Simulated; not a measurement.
# BHCl₂ (singlet): PBE, r2SCAN, PBE0, B3LYP, wB97M-V, B2PLYP over vertical spin and charge gaps and displaced geometries, cc-pVDZ

Aim: run BHCl₂ (singlet) with these functionals over vertical spin and charge gaps and displaced geometries, and hold them against the top wave-function level at the same points.

The runs use an electronic-structure code, Gaussian basis; cc-pVDZ, all electrons in the functionals, frozen cores in the correlation of double hybrids and RPA.

To be run: PBE, r2SCAN, PBE0, B3LYP, wB97M-V, B2PLYP, at charge 0, singlet; charge 0, triplet; charge 1, doublet; displaced geometry v1; displaced geometry v2.

19 further runs of the same task are left out: 2 for a known fault of the program, 7 that didn't finish, 10 set aside as unsound or not needed.

### Step 1. What is computed

The geometry is a PBE0/def2-TZVP stationary point (not a proven minimum).

4 atoms, charge 0, spin multiplicity 1.

Atoms are counted from 1 here; the program's logs count them from 0.

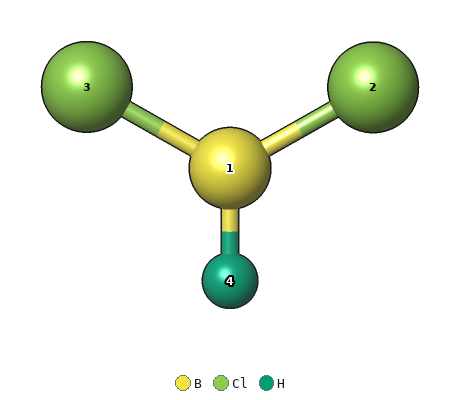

The structure; boron yellow, chlorine green, hydrogen teal; atoms are numbered from 1 in the order of the file.

No dispersion term is added; wB97M-V holds VV10 nonlocal correlation. B3LYP takes the VWN-RPA correlation.

The geometry shown and the zero of energy belong to the point charge 0, singlet. The yardstick, RCCSDT(Q), and other wave-function levels (R restricted, U unrestricted, valence and pair active spaces) come from earlier runs.

### Step 2. PBE, charge 0, singlet

in.yaml

```yaml
crystal:
  periodic: [false, false, false]
  atoms:
    - {symbol: B, position_ang: [0.000000, -0.720350, 0.000000]}
    - {symbol: Cl, position_ang: [0.000000, 0.136941, -1.507441]}
    - {symbol: Cl, position_ang: [0.000000, 0.136941, 1.507441]}
    - {symbol: H, position_ang: [0.000000, -1.907074, 0.000000]}
basis:
  gaussian: {orbitals: cc-pVDZ}
hamiltonian: {xc: {name: PBE}}
output: {orbitals: {seedname: orbitals}}
```

Run with:

```sh
> dft run in.yaml --threads 1 --pin off --events-out ev --progress --plain --max-ram 2393MiB
```

The log of the run, cut to the lines that bear on the results:

```text
Functional definition: PBE
  name "PBE"
  cite "Perdew, Burke & Ernzerhof, Phys. Rev. Lett. 77, 3865 (1996) doi:10.1103/PhysRevLett.77.3865"
  parent pbe
[...]
563 factors; integrals over basis functions are off by at most 1.2e-3 eV
[...]
mean field -25728.62023552 eV, -945.5093541704 hartree, gradient 5.6e-5 eV, S^2 0.000000; 0 other end points of the search recorded, 0 dependent functions left out
reference -25728.62026058 eV, -945.5093550912 hartree; 20, 20 occupied and 35, 35 virtual orbitals, 563 factors
Total energy: -25728.62026058 eV, -945.5093550912 hartree
```

Wall time 0.96 s (1 thread of Arm Neoverse V1, shared host).

### Step 3. PBE, charge 0, triplet

in.yaml: that of step 2 with these lines changed.

```diff
@@ -9,2 +9,3 @@
   gaussian: {orbitals: cc-pVDZ}
+magnetization: {spin_polarized: true, initial_magnetization: 2}
 hamiltonian: {xc: {name: PBE}}
```

The command is unchanged.

The log of the run, cut to the lines that bear on the results:

```text
Functional definition: PBE
  name "PBE"
  cite "Perdew, Burke & Ernzerhof, Phys. Rev. Lett. 77, 3865 (1996) doi:10.1103/PhysRevLett.77.3865"
  parent pbe
[...]
563 factors; integrals over basis functions are off by at most 1.2e-3 eV
[...]
mean field -25723.57072617 eV, -945.3237881242 hartree, gradient 8.6e-6 eV, S^2 2.002506; 9 other end points of the search recorded, 0 dependent functions left out
reference -25723.57075480 eV, -945.3237891765 hartree; 21, 19 occupied and 34, 36 virtual orbitals, 563 factors
Total energy: -25723.57075480 eV, -945.3237891765 hartree
```

Wall time 6.5 s (1 thread of Arm Neoverse V1, shared host).

From the report: ⟨S²⟩ of the determinant 2.003 (pure triplet: 2.00).

From charge 0, singlet: +5.050 eV.

### Step 4. PBE, charge 1, doublet

in.yaml: that of step 3 with these lines changed.

```diff
@@ -9,3 +9,4 @@
   gaussian: {orbitals: cc-pVDZ}
-magnetization: {spin_polarized: true, initial_magnetization: 2}
+total_charge: 1
+magnetization: {spin_polarized: true, initial_magnetization: 1}
 hamiltonian: {xc: {name: PBE}}
```

Launched as before.

The log of the run, cut to the lines that bear on the results:

```text
Functional definition: PBE
  name "PBE"
  cite "Perdew, Burke & Ernzerhof, Phys. Rev. Lett. 77, 3865 (1996) doi:10.1103/PhysRevLett.77.3865"
  parent pbe
[...]
563 factors; integrals over basis functions are off by at most 1.2e-3 eV
[...]
mean field -25717.44868892 eV, -945.0988074049 hartree, gradient 1.4e-6 eV, S^2 0.751816; 8 other end points of the search recorded, 0 dependent functions left out
reference -25717.44871430 eV, -945.0988083376 hartree; 20, 19 occupied and 35, 36 virtual orbitals, 563 factors
Total energy: -25717.44871430 eV, -945.0988083376 hartree
```

It took 6.5 s on 1 thread of Arm Neoverse V1, shared host.

From the report: ⟨S²⟩ of the determinant 0.752 (pure doublet: 0.75).

From charge 0, singlet: +11.172 eV.

### Step 5. PBE, displaced geometry v1

in.yaml

```yaml
crystal:
  periodic: [false, false, false]
  atoms:
    - {symbol: B, position_ang: [-0.019164, -0.731693, 0.028114]}
    - {symbol: Cl, position_ang: [-0.019997, 0.109456, -1.490480]}
    - {symbol: Cl, position_ang: [0.027967, 0.168766, 1.481789]}
    - {symbol: H, position_ang: [-0.074810, -1.938064, 0.004150]}
basis:
  gaussian: {orbitals: cc-pVDZ}
hamiltonian: {xc: {name: PBE}}
output: {orbitals: {seedname: orbitals}}
```

Same command.

The log of the run, cut to the lines that bear on the results:

```text
Functional definition: PBE
  name "PBE"
  cite "Perdew, Burke & Ernzerhof, Phys. Rev. Lett. 77, 3865 (1996) doi:10.1103/PhysRevLett.77.3865"
  parent pbe
[...]
563 factors; integrals over basis functions are off by at most 1.2e-3 eV
[...]
mean field -25728.59761366 eV, -945.5085228321 hartree, gradient 2.0e-5 eV, S^2 0.000000; 0 other end points of the search recorded, 0 dependent functions left out
reference -25728.59763886 eV, -945.5085237581 hartree; 20, 20 occupied and 35, 35 virtual orbitals, 563 factors
Total energy: -25728.59763886 eV, -945.5085237581 hartree
```

Wall time 0.93 s (1 thread of Arm Neoverse V1, shared host).

From charge 0, singlet: +0.023 eV.

### Step 6. PBE, displaced geometry v2

in.yaml

```yaml
crystal:
  periodic: [false, false, false]
  atoms:
    - {symbol: B, position_ang: [0.108544, -0.712665, -0.006695]}
    - {symbol: Cl, position_ang: [-0.056330, 0.152999, -1.502542]}
    - {symbol: Cl, position_ang: [0.020291, 0.120576, 1.504159]}
    - {symbol: H, position_ang: [0.103399, -1.978709, 0.014932]}
basis:
  gaussian: {orbitals: cc-pVDZ}
hamiltonian: {xc: {name: PBE}}
output: {orbitals: {seedname: orbitals}}
```

The command is unchanged.

The log of the run, cut to the lines that bear on the results:

```text
Functional definition: PBE
  name "PBE"
  cite "Perdew, Burke & Ernzerhof, Phys. Rev. Lett. 77, 3865 (1996) doi:10.1103/PhysRevLett.77.3865"
  parent pbe
[...]
563 factors; integrals over basis functions are off by at most 1.2e-3 eV
[...]
mean field -25728.55953273 eV, -945.5071233836 hartree, gradient 4.7e-5 eV, S^2 0.000000; 0 other end points of the search recorded, 0 dependent functions left out
reference -25728.55955805 eV, -945.5071243143 hartree; 20, 20 occupied and 35, 35 virtual orbitals, 563 factors
Total energy: -25728.55955805 eV, -945.5071243143 hartree
```

Wall time 0.96 s (1 thread of Arm Neoverse V1, shared host).

From charge 0, singlet: +0.061 eV.

### Step 7. r2SCAN, charge 0, singlet

in.yaml

```yaml
crystal:
  periodic: [false, false, false]
  atoms:
    - {symbol: B, position_ang: [0.000000, -0.720350, 0.000000]}
    - {symbol: Cl, position_ang: [0.000000, 0.136941, -1.507441]}
    - {symbol: Cl, position_ang: [0.000000, 0.136941, 1.507441]}
    - {symbol: H, position_ang: [0.000000, -1.907074, 0.000000]}
basis:
  gaussian: {orbitals: cc-pVDZ}
hamiltonian: {xc: {name: r2SCAN}}
```

The command is unchanged.

The log of the run, cut to the lines that bear on the results:

```text
Functional definition: r2SCAN
  name "r2SCAN"
  cite "Furness, Kaplan, Ning, Perdew & Sun, J. Phys. Chem. Lett. 11, 8208 (2020) doi:10.1021/acs.jpclett.0c02405"
  cite "Furness, Kaplan, Ning, Perdew & Sun, J. Phys. Chem. Lett. 11, 9248 (2020) doi:10.1021/acs.jpclett.0c03077"
  parent r2scan
[...]
563 factors; integrals over basis functions are off by at most 1.2e-3 eV
[...]
mean field -25738.00562576 eV, -945.8542609000 hartree, gradient 3.2e-6 eV, S^2 0.000000; 0 other end points of the search recorded, 0 dependent functions left out
reference -25738.00563208 eV, -945.8542611322 hartree; 20, 20 occupied and 35, 35 virtual orbitals, 563 factors
Total energy: -25738.00563208 eV, -945.8542611322 hartree
```

Wall time 2.2 s (1 thread of Arm Neoverse V1, shared host).

### Step 8. r2SCAN, charge 0, triplet

in.yaml: that of step 7 with these lines changed.

```diff
@@ -9,2 +9,4 @@
   gaussian: {orbitals: cc-pVDZ}
+magnetization: {spin_polarized: true, initial_magnetization: 2}
 hamiltonian: {xc: {name: r2SCAN}}
+output: {forces: true}
```

The command is unchanged.

The log of the run:

```text
Functional definition: r2SCAN
  name "r2SCAN"
  cite "Furness, Kaplan, Ning, Perdew & Sun, J. Phys. Chem. Lett. 11, 8208 (2020) doi:10.1021/acs.jpclett.0c02405"
  cite "Furness, Kaplan, Ning, Perdew & Sun, J. Phys. Chem. Lett. 11, 9248 (2020) doi:10.1021/acs.jpclett.0c03077"
  parent r2scan
  parameter k0 = 0.174
  parameter k1 = 0.065
  parameter a1 = 4.9479
  exchange = r2scan_x(k0 = k0, k1 = k1, a1 = a1)
  correlation = r2scan_c
563 factors; integrals over basis functions are off by at most 1.2e-3 eV
mean field evaluation 1: about -25729.6172 eV, gradient 2.0e1 eV
mean field evaluation 2: about -25721.8583 eV, gradient 3.8e1 eV
mean field evaluation 4: about -25732.8433 eV, gradient 9.6e-1 eV
mean field evaluation 8: about -25732.8467 eV, gradient 2.1e-1 eV
mean field evaluation 16: about -25732.8471 eV, gradient 7.3e-5 eV
mean field evaluation 32: about -25731.9513 eV, gradient 7.4e0 eV
mean field evaluation 64: about -25731.0171 eV, gradient 6.6e0 eV
mean field -25732.84706460 eV, -945.6646872739 hartree, gradient 2.0e-5 eV, S^2 2.006114; 9 other end points of the search recorded, 0 dependent functions left out
the calculation of the forces begins
reference -25732.84707228 eV, -945.6646875560 hartree; 21, 19 occupied and 34, 36 virtual orbitals, 563 factors
Total energy: -25732.84707228 eV, -945.6646875560 hartree
Atom 0 at     0.000000    -0.720350     0.000000 Å, force     0.000000     1.312905     0.000000 eV/Å
Atom 1 at     0.000000     0.136941    -1.507441 Å, force     0.000000     0.031970    -1.832234 eV/Å
Atom 2 at     0.000000     0.136941     1.507441 Å, force    -0.000000     0.031970     1.832234 eV/Å
Atom 3 at     0.000000    -1.907074     0.000000 Å, force     0.000000    -1.376845     0.000000 eV/Å
Dipole moment:    -0.000000    -0.024967    -0.000000 e Å
```

Wall time 17 s (1 thread of Arm Neoverse V1, shared host).

From the report: ⟨S²⟩ of the determinant 2.006 (pure triplet: 2.00).

From charge 0, singlet: +5.159 eV.

### Step 9. r2SCAN, charge 1, doublet

in.yaml: that of step 8 with these lines changed.

```diff
@@ -9,4 +9,4 @@
   gaussian: {orbitals: cc-pVDZ}
-magnetization: {spin_polarized: true, initial_magnetization: 2}
+total_charge: 1
+magnetization: {spin_polarized: true, initial_magnetization: 1}
 hamiltonian: {xc: {name: r2SCAN}}
-output: {forces: true}
```

Launched as before.

The log of the run, cut to the lines that bear on the results:

```text
Functional definition: r2SCAN
  name "r2SCAN"
  cite "Furness, Kaplan, Ning, Perdew & Sun, J. Phys. Chem. Lett. 11, 8208 (2020) doi:10.1021/acs.jpclett.0c02405"
  cite "Furness, Kaplan, Ning, Perdew & Sun, J. Phys. Chem. Lett. 11, 9248 (2020) doi:10.1021/acs.jpclett.0c03077"
  parent r2scan
[...]
563 factors; integrals over basis functions are off by at most 1.2e-3 eV
[...]
mean field -25726.55091250 eV, -945.4333079518 hartree, gradient 2.2e-6 eV, S^2 0.754371; 8 other end points of the search recorded, 0 dependent functions left out
reference -25726.55091956 eV, -945.4333082113 hartree; 20, 19 occupied and 35, 36 virtual orbitals, 563 factors
Total energy: -25726.55091956 eV, -945.4333082113 hartree
```

Run time: 16 s. Hardware: 1 thread of Arm Neoverse V1, shared host.

From the report: ⟨S²⟩ of the determinant 0.754 (pure doublet: 0.75).

From charge 0, singlet: +11.455 eV.

### Step 10. r2SCAN, displaced geometry v1

in.yaml

```yaml
crystal:
  periodic: [false, false, false]
  atoms:
    - {symbol: B, position_ang: [-0.019164, -0.731693, 0.028114]}
    - {symbol: Cl, position_ang: [-0.019997, 0.109456, -1.490480]}
    - {symbol: Cl, position_ang: [0.027967, 0.168766, 1.481789]}
    - {symbol: H, position_ang: [-0.074810, -1.938064, 0.004150]}
basis:
  gaussian: {orbitals: cc-pVDZ}
hamiltonian: {xc: {name: r2SCAN}}
output: {forces: true}
```

The command is unchanged.

The log of the run, cut to the lines that bear on the results:

```text
Functional definition: r2SCAN
  name "r2SCAN"
  cite "Furness, Kaplan, Ning, Perdew & Sun, J. Phys. Chem. Lett. 11, 8208 (2020) doi:10.1021/acs.jpclett.0c02405"
  cite "Furness, Kaplan, Ning, Perdew & Sun, J. Phys. Chem. Lett. 11, 9248 (2020) doi:10.1021/acs.jpclett.0c03077"
  parent r2scan
[...]
563 factors; integrals over basis functions are off by at most 1.2e-3 eV
[...]
Total energy: -25737.98186456 eV, -945.8533876919 hartree
Atom 0 at    -0.019164    -0.731693     0.028114 Å, force    -0.115836    -0.850489    -0.624787 eV/Å
Atom 1 at    -0.019997     0.109456    -1.490480 Å, force     0.020980     0.220124    -0.533818 eV/Å
Atom 2 at     0.027967     0.168766     1.481789 Å, force     0.048343     0.392367     0.985898 eV/Å
Atom 3 at    -0.074810    -1.938064     0.004150 Å, force     0.046513     0.237999     0.172707 eV/Å
Dipole moment:     0.000037    -0.085031     0.036832 e Å
```

Run time: 2.6 s. Hardware: 1 thread of Arm Neoverse V1, shared host.

From charge 0, singlet: +0.024 eV.

### Step 11. r2SCAN, displaced geometry v2

in.yaml

```yaml
crystal:
  periodic: [false, false, false]
  atoms:
    - {symbol: B, position_ang: [0.108544, -0.712665, -0.006695]}
    - {symbol: Cl, position_ang: [-0.056330, 0.152999, -1.502542]}
    - {symbol: Cl, position_ang: [0.020291, 0.120576, 1.504159]}
    - {symbol: H, position_ang: [0.103399, -1.978709, 0.014932]}
basis:
  gaussian: {orbitals: cc-pVDZ}
hamiltonian: {xc: {name: r2SCAN}}
```

Same command.

The log of the run, cut to the lines that bear on the results:

```text
Functional definition: r2SCAN
  name "r2SCAN"
  cite "Furness, Kaplan, Ning, Perdew & Sun, J. Phys. Chem. Lett. 11, 8208 (2020) doi:10.1021/acs.jpclett.0c02405"
  cite "Furness, Kaplan, Ning, Perdew & Sun, J. Phys. Chem. Lett. 11, 9248 (2020) doi:10.1021/acs.jpclett.0c03077"
  parent r2scan
[...]
563 factors; integrals over basis functions are off by at most 1.2e-3 eV
[...]
mean field -25737.92669832 eV, -945.8513603700 hartree, gradient 1.2e-5 eV, S^2 0.000000; 0 other end points of the search recorded, 0 dependent functions left out
reference -25737.92670473 eV, -945.8513606055 hartree; 20, 20 occupied and 35, 35 virtual orbitals, 563 factors
Total energy: -25737.92670473 eV, -945.8513606055 hartree
```

Run time: 2.2 s. Hardware: 1 thread of Arm Neoverse V1, shared host.

From charge 0, singlet: +0.079 eV.

### Step 12. PBE0, charge 0, singlet

in.yaml

```yaml
crystal:
  periodic: [false, false, false]
  atoms:
    - {symbol: B, position_ang: [0.000000, -0.720350, 0.000000]}
    - {symbol: Cl, position_ang: [0.000000, 0.136941, -1.507441]}
    - {symbol: Cl, position_ang: [0.000000, 0.136941, 1.507441]}
    - {symbol: H, position_ang: [0.000000, -1.907074, 0.000000]}
basis:
  gaussian: {orbitals: cc-pVDZ}
hamiltonian: {xc: {name: PBE0}}
output: {orbitals: {seedname: orbitals}}
```

Launched as before.

The log of the run, cut to the lines that bear on the results:

```text
Functional definition: PBE0
  name "PBE0"
  cite "Adamo & Barone, J. Chem. Phys. 110, 6158 (1999) doi:10.1063/1.478522"
  cite "Perdew, Burke & Ernzerhof, Phys. Rev. Lett. 77, 3865 (1996) doi:10.1103/PhysRevLett.77.3865"
  parent pbe
[...]
563 factors; integrals over basis functions are off by at most 1.2e-3 eV
[...]
mean field -25730.93993546 eV, -945.5946015706 hartree, gradient 1.2e-5 eV, S^2 0.000000; 0 other end points of the search recorded, 0 dependent functions left out
reference -25730.93995413 eV, -945.5946022567 hartree; 20, 20 occupied and 35, 35 virtual orbitals, 563 factors
Total energy: -25730.93995413 eV, -945.5946022567 hartree
```

Run time: 1.3 s. Hardware: 1 thread of Arm Neoverse V1, shared host.

### Step 13. PBE0, charge 0, triplet

in.yaml: that of step 12 with these lines changed.

```diff
@@ -9,3 +9,4 @@
   gaussian: {orbitals: cc-pVDZ}
+magnetization: {spin_polarized: true, initial_magnetization: 2}
 hamiltonian: {xc: {name: PBE0}}
-output: {orbitals: {seedname: orbitals}}
+output: {forces: true, orbitals: {seedname: orbitals}}
```

Same command.

The log of the run:

```text
Functional definition: PBE0
  name "PBE0"
  cite "Adamo & Barone, J. Chem. Phys. 110, 6158 (1999) doi:10.1063/1.478522"
  cite "Perdew, Burke & Ernzerhof, Phys. Rev. Lett. 77, 3865 (1996) doi:10.1103/PhysRevLett.77.3865"
  parent pbe
  parameter a = 0.25
  parameter kappa = 0.804
  parameter beta = 0.06672455060314922
  exchange = (1 - a)*pbe_x(kappa = kappa, mu = beta*pi^2/3) + a*exact_x
  correlation = pbe_c(beta = beta)
563 factors; integrals over basis functions are off by at most 1.2e-3 eV
mean field evaluation 1: about -25723.2168 eV, gradient 1.6e1 eV
mean field evaluation 2: about -25718.6090 eV, gradient 3.0e1 eV
mean field evaluation 4: about -25724.9158 eV, gradient 2.9e0 eV
mean field evaluation 8: about -25725.1034 eV, gradient 2.5e-1 eV
mean field evaluation 16: about -25725.1040 eV, gradient 2.1e-4 eV
mean field evaluation 32: about -25725.5396 eV, gradient 3.3e-5 eV
mean field -25725.53959381 eV, -945.3961426755 hartree, gradient 2.1e-5 eV, S^2 2.005377; 4 other end points of the search recorded, 0 dependent functions left out
the calculation of the forces begins
reference -25725.53961528 eV, -945.3961434645 hartree; 21, 19 occupied and 34, 36 virtual orbitals, 563 factors
Total energy: -25725.53961528 eV, -945.3961434645 hartree
Atom 0 at     0.000000    -0.720350     0.000000 Å, force     0.000000     1.618962    -0.000000 eV/Å
Atom 1 at     0.000000     0.136941    -1.507441 Å, force     0.000000    -0.097785    -1.616836 eV/Å
Atom 2 at     0.000000     0.136941     1.507441 Å, force    -0.000000    -0.097785     1.616836 eV/Å
Atom 3 at     0.000000    -1.907074     0.000000 Å, force    -0.000000    -1.423393    -0.000000 eV/Å
Dipole moment:    -0.000000    -0.025007    -0.000000 e Å
```

It took 7.5 s on 1 thread of Arm Neoverse V1, shared host.

From the report: ⟨S²⟩ of the determinant 2.005 (pure triplet: 2.00).

From charge 0, singlet: +5.400 eV.

(Part 1 of 3 ends here.)
